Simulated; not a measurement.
HfO2 (P2_1/c): refractive index against wavelength

The refractive index of HfO2 (P2_1/c) along x below the direct gap (4.25 eV on the mesh) is read from one computed spectrum, n = √(Re ε). x, y and z are the Cartesian axes of the input cell.

Symmetry: P2_1/c, No. 14, monoclinic system. The conventional cell has a = 5.118 Å, b = 5.186 Å, c = 5.284 Å, α = 90.00°, β = 99.35°, γ = 90.00°. Hf on site e is surrounded by 7 O at 2.03 to 2.25 Å. Around O on site e lie 3 Hf at 2.03 to 2.12 Å. O on site e is surrounded by 4 Hf at 2.14 to 2.25 Å.

Method: PBE, independent particles, k-mesh 4×4×4 with interpolation inside its cells, Gaussian parameter 0.1 eV.

Launch of the response step: `dft run input.yaml --threads 8 --pin off --max-ram 16384MiB --backend cpu --events-out ev --progress --plain --runs-dir out`. The run took 78 s, on 8 threads of Arm Neoverse V1, with other jobs on the host.

```
wavelength (nm)  photon energy E (eV)       n
           1310                 0.946  2.2797
           1064                 1.165  2.2859
            850                 1.459       ?
            700                 1.771  2.3111
            633                 1.959  2.3215
            532                 2.331  2.3464
            450                 2.755  2.3831
```

In the single-oscillator model n² − 1 = E₀E_d/(E₀² − E²), so 1/(n² − 1) = E₀/E_d − E²/(E₀E_d) is linear in E².

Working, on the rows shown:

| x = E² (eV²) | y = 1/(n² − 1) |
| --- | --- |
| 0.895757 | 0.238264 |
| 1.35784 | 0.236667 |
| 3.13716 | 0.230352 |
| 3.83641 | 0.227824 |
| 5.43137 | 0.221946 |
| 7.59115 | 0.213713 |

Means: x̄ = 3.7083, ȳ = 0.22813. Σ(x − x̄)(y − ȳ) = -0.1165, Σ(x − x̄)² = 31.82. Slope = -0.1165 / 31.82 = -0.003661; intercept = ȳ − slope · x̄ = 0.2417. Turned back into n, the line misses the rows shown by at most 0.00091.

Q: What does the fit predict for the withheld row, and how well does it do?

A: At x = 2.1276 the line gives y = 0.23391, that is 2.2968. The run gave 2.2966, so the interpolation is off by 0.00015, 0.1 % of the range in the table.

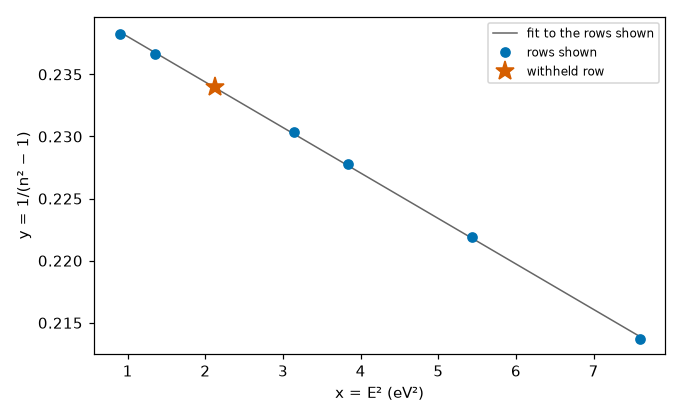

Refitted with all rows, the slope is -0.003663 and the intercept 0.24171. These give E₀ = √(intercept/−slope) = 8.12 eV and E_d = E₀/intercept = 33.6 eV; E₀ is 1.9 times the direct gap. The electronic limit at long wavelengths, without lattice vibrations, is n = √(1 + 1/intercept) = 2.267. The cell comes from an older database entry, whose edges can be off by a per cent or so. Excitons are left out and so are local fields; PBE gaps are as a rule too small. Spin-orbit coupling is left out.

[Logs are printed without paths, hosts, clocks, repeated set-up lines and the standing remarks that a program may print on its own settings, such as how far it seeks lower states.]
